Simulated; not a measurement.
Single-point calculation, with input and output: CdTe

System: CdTe (P6₃mc, 8 atoms in the cell).
Method: DFT r2SCAN, scalar-relativistic, plane waves, PAW, no spin polarisation.

The structure derives from a Materials Project entry. It belongs to a series of runs on one base structure; here: the relaxed cell repeated 2 times.

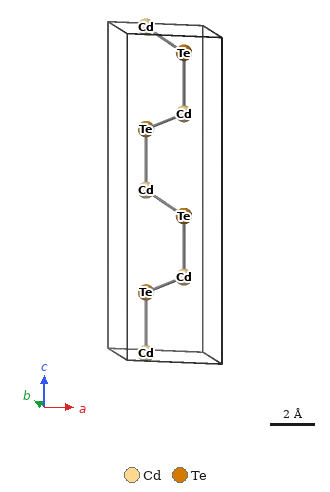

**Figure 1.** The structure (ball-and-stick view of the cell of the calculation, seen slightly off an axis). Near neighbours in the crystal (not all of them lie inside the picture): Cd has 4 Te at 2.84 Å; Te has 4 Cd at 2.84 Å.

### Input file
```yaml
crystal:
  lattice:
    - [4.6314355316, 0.0, 0.0]
    - [-2.3157177658, 4.0109408264, 0.0]
    - [0.0, 0.0, 15.1838466763]
  atoms:
    - { symbol: Cd, position: [0.3333333333, 0.6666666667, 0.0001396752] }
    - { symbol: Cd, position: [0.3333333333, 0.6666666667, 0.5001396752] }
    - { symbol: Cd, position: [0.6666666667, 0.3333333333, 0.2501396752] }
    - { symbol: Cd, position: [0.6666666667, 0.3333333333, 0.7501396752] }
    - { symbol: Te, position: [0.3333333333, 0.6666666667, 0.1873603248] }
    - { symbol: Te, position: [0.3333333333, 0.6666666667, 0.6873603248] }
    - { symbol: Te, position: [0.6666666667, 0.3333333333, 0.4373603248] }
    - { symbol: Te, position: [0.6666666667, 0.3333333333, 0.9373603248] }
basis:
  ecutwfc: 500
kpoints:
  mp_grid: { grid: [6, 6, 2] }
hamiltonian:
  xc: r2scan
scf:
  occupations: { method: gaussian, width: 0.05 }
output:
  forces: true
  stress: true
  eigenvalues: true
  write_density: true
  write_potential: true
  elf: true
  volumetric_format: npy
```

Launched with:
```bash
dft run input.yaml --threads 1 --pin off --max-ram 2560MiB --backend cpu --events-out ev --progress --plain --runs-dir out
```

### The program's output
```
Engine: dft, x86_64-unknown-linux-gnu
Pseudopotentials: kind: paw
Pseudopotential: Cd, paw, valence charge 20, recommended cutoff 500 eV (meta_gga), Cd.paw
Pseudopotential: Te, paw, valence charge 16, recommended cutoff 500 eV (meta_gga), Te.paw
Functional definition: r2SCAN
  parameter k0 = 0.174
  parameter k1 = 0.065
  parameter a1 = 4.9479
  exchange = r2scan_x(k0 = k0, k1 = k1, a1 = a1)
  correlation = r2scan_c
Crystal: 8 atoms, lattice volume = 282.061 Å³
Basis set: ecut = 500 eV, 7249 PW (Γ), exchange–correlation on 144×144×480 points (64 copies of the dense FFT grid, shifted against one another)
Bands: 87, of which v1, the nominal top of the filled ones, is band 72 counted from 1 (71 counted from 0)
Symmetry: 24 space group operations
Space group: P63mc (ITA 186), of the structure as read, at distance tolerance 6.6e-5 Å
k-points: 14 of 72
Non-local potential: Cd, projectors of the file, l = 0: 3, l = 1: 2, l = 2: 2, l = 3: 1
Non-local potential: Te, projectors of the file, l = 0: 2, l = 1: 2, l = 2: 2, l = 3: 2
PAW form: soft (Blöchl's): semilocal exchange-correlation on the pseudo side does not see the compensation charge
PAW frozen core: Cd, regenerated for the run's functional (the file was generated under x = pbe(κ = 0.804, μ = 0.2195149727645171), c = pbe(β = 0.06672455060314922))
PAW frozen core: Te, regenerated for the run's functional (the file was generated under x = pbe(κ = 0.804, μ = 0.2195149727645171), c = pbe(β = 0.06672455060314922))
PAW one-centre angular grid: Cd, 590 points (default); XC on 160 Gauss nodes
PAW one-centre angular grid: Te, 590 points (default); XC on 160 Gauss nodes
Initial density: superposition of atomic densities (neutral atoms: chi_scale 0, normalization atom), corrected by the library's trained network
Initial wavefunctions: pseudopotential atomic-orbital guess
Functional: x = r2scan, c = r2scan; τ floored in thin density (d = 2e-4 eV/Å³)
SCF iter   1: F=—  HF=-61056.505021 eV  |F-HF|=—  |Δ(HF+E_count)|=         —  Δρ=4.45e-3  dr2=3.38e-2  dr2_τ=4.30e-2  ethr=1.77e-3  ⟨swp⟩=6.4  Hψ=4527  notcnv=0  defer=25
preconditioner: auto → Resta (q_TF=auto, 2.439 Å⁻¹)  ε∞=3.5  [insulator: Δε(μ)=1.167 eV  Ē_g=11.768 eV  σ=0.050 eV  W_gap=1.00  n_scr=64 (ndim 8)  ℏωp=18.8 eV  f_vac=0.199  D(μ)=0.00/eV (n_scr^D=0)  ε∞_Penn≈3.5]
SCF iter   2: F=—  HF=-61056.528050 eV  |F-HF|=—  |Δ(HF+E_count)|=   2.30e-2  Δρ=2.41e-3  dr2=7.92e-3  dr2_τ=1.51e-3  ethr=2.35e-5  ⟨swp⟩=2.0  Hψ=1986  notcnv=0  defer=141
SCF iter   3: F=—  HF=-61056.532319 eV  |F-HF|=—  |Δ(HF+E_count)|=   4.27e-3  Δρ=6.13e-4  dr2=1.04e-3  dr2_τ=2.90e-5  ethr=5.50e-6  ⟨swp⟩=2.9  Hψ=1871  notcnv=0  defer=141
SCF iter   4: F=—  HF=-61056.532804 eV  |F-HF|=—  |Δ(HF+E_count)|=   4.86e-4  Δρ=1.32e-4  dr2=8.97e-5  dr2_τ=3.51e-6  ethr=7.22e-7  ⟨swp⟩=2.0  Hψ=1581  notcnv=0  defer=141
SCF iter   5: F=—  HF=-61056.532752 eV  |F-HF|=—  |Δ(HF+E_count)|=   5.24e-5  Δρ=5.54e-5  dr2=1.09e-5  dr2_τ=3.35e-7  ethr=6.23e-8  ⟨swp⟩=2.0  Hψ=1861  notcnv=0  defer=141
SCF iter   6: F=—  HF=-61056.532760 eV  |F-HF|=—  |Δ(HF+E_count)|=   8.23e-6  Δρ=1.12e-5  dr2=5.86e-7  dr2_τ=8.59e-9  ethr=7.57e-9  ⟨swp⟩=2.0  Hψ=1581  notcnv=0  defer=141
SCF iter   7: F=-61056.532761 eV  HF=-61056.532761 eV  |F-HF|=4.59e-9  |Δ(HF+E_count)|=   5.67e-7  Δρ=2.71e-6  dr2=2.19e-8  dr2_τ=5.62e-10  ethr=6.94e-11  ⟨swp⟩=15.9  Hψ=9326  notcnv=0
SCF 1 converged in 7 iterations: F = -61056.532761 eV  dr2 = 2.19e-8
  greatest PAW one-centre occupation: 1.001 electrons in one spin orbital (limit 2), on the Cd atom at site 3 (counted from 0), in its partial waves of l = 1
SCF converged after 7 iterations
Free energy (F): -61056.532761 eV
Harris-Foulkes:  -61056.532761 eV  (|F-HF|=4.59e-9)
Internal energy: -61056.532761 eV  (E = F + TS)
E sigma→0 (E₀):  -61056.532761 eV
Fermi energy:    7.340793 eV
--- Per-component energies (eV) ---
  E_band       = -3366.852372
  E_kinetic    = 2741.111064
  E_local      = -22038.493959  (includes V_loc(G=0)·N_el)
  E_nonlocal   = -1102.590847
  E_hartree    = 11089.751935
  E_xc         = -1132.870722
  E_vxc        = -1429.057074  (∫ρ·V_xc dr)
  E_paw        = -35172.171038  (= ΣΔE_a)
  E_vpaw       = -3814.189226  (= ΣTr[D̂ρ^β])
  E_aug_tail   = -0.000130  (compensation charges beyond the density's cutoff)
  E_vtau       = 96.864992  (kinetic-family band-sum trace: ∫τ·v_τ [+ j·A + Jᵃ·Aᵃ] dr)
  E_ewald      = -15440.149404
  E_core_change = -1.119661  (= ΣΔE_core)
  E_smearing   = -0.000000  (= −TS)
  E_closure    = -0.000000  (closes the sum)
  Σ components = -61056.532761   (vs F -61056.532761, Δ=0.00e0)
--- Forces (eV/Å), atoms counted from 1 ---
  atom   1  Cd     0.00000000    -0.00000000    -0.00031237
  atom   2  Cd     0.00000000    -0.00000000    -0.00031237
  atom   3  Cd     0.00000000     0.00000000    -0.00031237
  atom   4  Cd     0.00000000     0.00000000    -0.00031237
  atom   5  Te     0.00000000    -0.00000000     0.00030754
  atom   6  Te     0.00000000    -0.00000000     0.00030754
  atom   7  Te     0.00000000     0.00000000     0.00030754
  atom   8  Te     0.00000000     0.00000000     0.00030754
  max |Σ_I F_I| component: 1.93e-5 eV/Å
--- Stress (GPa, compression-positive) ---
        0.031975      -0.000000       0.000000
       -0.000000       0.031975      -0.000000
        0.000000       0.000000       0.035432
  P = ⅓ Tr σ = 0.0331 GPa (0.331 kbar)
--- Band table (eV; the first three rows and the last of 14) ---
  k-point 0: bands = ["-98.1487", "-98.1487", "-98.1487", "-98.1487", "-58.3012", "-58.3011", "-58.3011", "-58.3011", "-58.3010", "-58.3010", "-58.3010", "-58.3010", "-58.3010", "-58.3010", "-58.3010", "-58.3010", "-29.9686", "-29.9686", "-29.9686", "-29.9686", "-29.9663", "-29.9663", "-29.9663", "-29.9663", "-29.9663", "-29.9663", "-29.9662", "-29.9662", "-29.9569", "-29.9569", "-29.9567", "-29.9567", "-29.9567", "-29.9567", "-29.9565", "-29.9565", "-4.6009", "-4.4082", "-4.4082", "-4.2266", "-1.7610", "-1.7551", "-1.7551", "-1.7342", "-1.7342", "-1.7342", "-1.7342", "-1.7090", "-1.7090", "-1.5652", "-1.5652", "-1.5260", "-1.5260", "-1.5098", "-1.5098", "-1.5098", "-1.5098", "-1.4971", "-1.4971", "-1.1584", "2.4332", "4.0937", "4.0937", "5.9755", "5.9755", "6.3304", "6.3304", "6.3304", "6.3304", "6.6675", "6.7333", "6.7333", "7.9469", "8.7667", "9.1539", "9.1539", "11.7270", "11.7270", "11.9592", "12.1682", "12.1682", "12.1682", "12.1682", "12.3663", "12.3663", "12.9114", "12.9114"]
  k-point 1: bands = ["-98.1487", "-98.1487", "-98.1486", "-98.1486", "-58.3011", "-58.3011", "-58.3011", "-58.3011", "-58.3010", "-58.3010", "-58.3010", "-58.3010", "-58.3010", "-58.3010", "-58.3010", "-58.3010", "-29.9686", "-29.9686", "-29.9686", "-29.9686", "-29.9663", "-29.9663", "-29.9663", "-29.9663", "-29.9662", "-29.9662", "-29.9662", "-29.9662", "-29.9568", "-29.9568", "-29.9568", "-29.9568", "-29.9566", "-29.9566", "-29.9566", "-29.9566", "-4.5439", "-4.5439", "-4.2780", "-4.2780", "-1.7494", "-1.7494", "-1.7494", "-1.7494", "-1.7169", "-1.7169", "-1.7169", "-1.7169", "-1.7167", "-1.7167", "-1.5209", "-1.5209", "-1.5209", "-1.5209", "-1.5004", "-1.5004", "-1.5004", "-1.5004", "-1.3138", "-1.3138", "2.9185", "2.9185", "5.5604", "5.5604", "6.0754", "6.0754", "6.0754", "6.0754", "6.6092", "6.6092", "6.6092", "6.6092", "8.8305", "8.8305", "8.8930", "8.8930", "11.7121", "11.7121", "11.8362", "11.8362", "11.8362", "11.8362", "12.6400", "12.6400", "12.6400", "12.6400", "13.8118"]
  k-point 2: bands = ["-98.1487", "-98.1487", "-98.1487", "-98.1486", "-58.3011", "-58.3011", "-58.3011", "-58.3011", "-58.3010", "-58.3010", "-58.3010", "-58.3010", "-58.3010", "-58.3010", "-58.3010", "-58.3010", "-29.9686", "-29.9685", "-29.9685", "-29.9685", "-29.9663", "-29.9663", "-29.9663", "-29.9663", "-29.9662", "-29.9662", "-29.9662", "-29.9662", "-29.9569", "-29.9568", "-29.9567", "-29.9567", "-29.9566", "-29.9566", "-29.9566", "-29.9565", "-4.5157", "-4.3462", "-4.3462", "-4.1907", "-1.7441", "-1.7377", "-1.7132", "-1.7132", "-1.7118", "-1.7118", "-1.6920", "-1.6856", "-1.6780", "-1.5559", "-1.5559", "-1.5341", "-1.5258", "-1.5089", "-1.5089", "-1.5076", "-1.4937", "-1.4577", "-1.4577", "-1.1038", "2.5632", "3.9125", "3.9125", "4.9467", "5.3967", "5.5969", "5.5969", "5.6626", "6.0641", "6.0641", "6.4565", "6.5379", "9.0319", "9.6364", "9.8899", "9.8899", "11.3234", "11.4210", "11.4210", "12.0763", "12.1395", "12.7276", "12.7276", "12.7492", "12.7492", "12.8745", "13.6003"]
  k-point 13: bands = ["-98.1486", "-98.1486", "-98.1486", "-98.1486", "-58.3011", "-58.3011", "-58.3011", "-58.3011", "-58.3011", "-58.3011", "-58.3011", "-58.3011", "-58.3011", "-58.3011", "-58.3011", "-58.3011", "-29.9683", "-29.9683", "-29.9683", "-29.9683", "-29.9663", "-29.9663", "-29.9663", "-29.9663", "-29.9662", "-29.9662", "-29.9662", "-29.9662", "-29.9567", "-29.9567", "-29.9565", "-29.9565", "-29.9565", "-29.9565", "-29.9565", "-29.9565", "-4.1413", "-4.1413", "-4.1413", "-4.1413", "-1.6934", "-1.6934", "-1.6529", "-1.6529", "-1.6529", "-1.6529", "-1.6240", "-1.6240", "-1.5286", "-1.5286", "-1.5286", "-1.5286", "-1.5282", "-1.5282", "-1.5095", "-1.5095", "-1.0135", "-1.0135", "-1.0135", "-1.0135", "2.7308", "2.7308", "2.7308", "2.7308", "3.9574", "3.9574", "4.8106", "4.8106", "5.2338", "5.2338", "5.2338", "5.2338", "10.6087", "10.6087", "10.6087", "10.6087", "10.8830", "10.8830", "12.8546", "12.8546", "12.8546", "12.8546", "13.2456", "13.2456", "14.6316", "14.6316", "14.6316"]
```

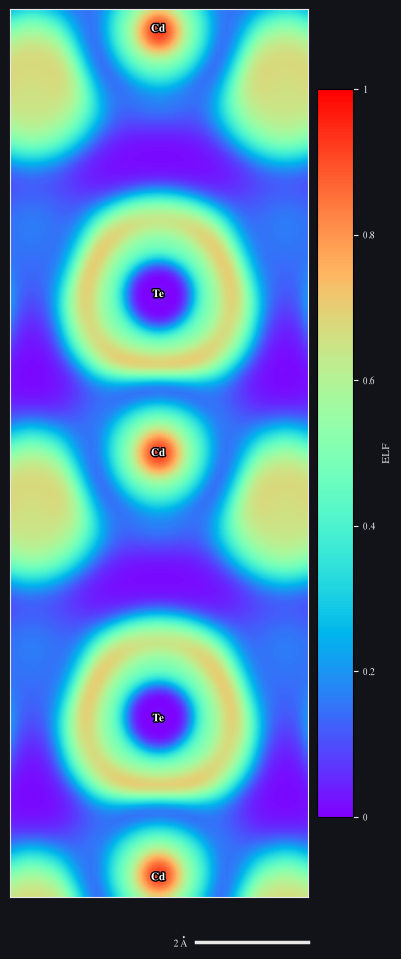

**Figure 2.** Electron localisation function on the (100) plane of the calculation cell. Cd–Te (2.84 Å): the ELF peaks at about 0.70 in the valence shell of Te, 1.2 Å from its nucleus, and drops to about 0.15 between the two atoms. The strong features right at Cd lie inside the PAW spheres (semicore, d or f shells) and say nothing about bonding. In a PAW calculation such maps are meaningful between the atoms, not at the nuclei.

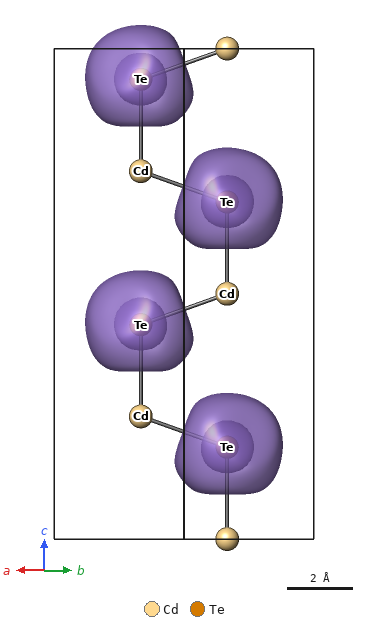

**Figure 3.** Isosurface of the electron localisation function at 0.45 (purple), seen along [110]. Only the valence region is drawn (cores and ρ < 0.01 e/Å³ removed). Sticks mark near contacts. The outline is the calculation cell. Profiles from the grid: Cd–Te (2.84 Å): the ELF is about 0.50 at the midpoint.

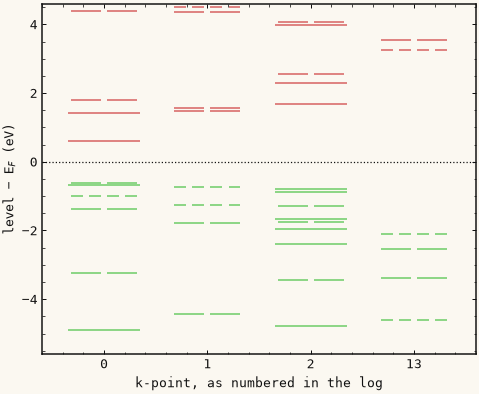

**Figure 4.** Kohn–Sham levels near the Fermi level (dotted) at the few k-points that the log prints; levels within 0.02 eV of each other stand side by side. Among these points the highest filled and lowest empty levels are 1.21 eV apart, which is the gap on the mesh.

### Key numbers

| quantity | value |
| --- | --- |
| outcome | converged |
| space group (tolerance 0.01 Å) | P6₃mc (186) |
| electrons treated | 144 |
| free energy | −61056.5328 eV |
| Fermi energy | 7.341 eV |
| gap on the k-point mesh | 1.21 eV |
| pressure | 0.03 GPa |
| largest force (length of the vector) | under 0.001 eV/Å |
| hardware | 1 thread of Intel Xeon @ 2.50GHz (Skylake/Cascade Lake), 64 GiB of memory available, shared host |
| wall time | 63 s |
| peak memory | 1.2 GiB |
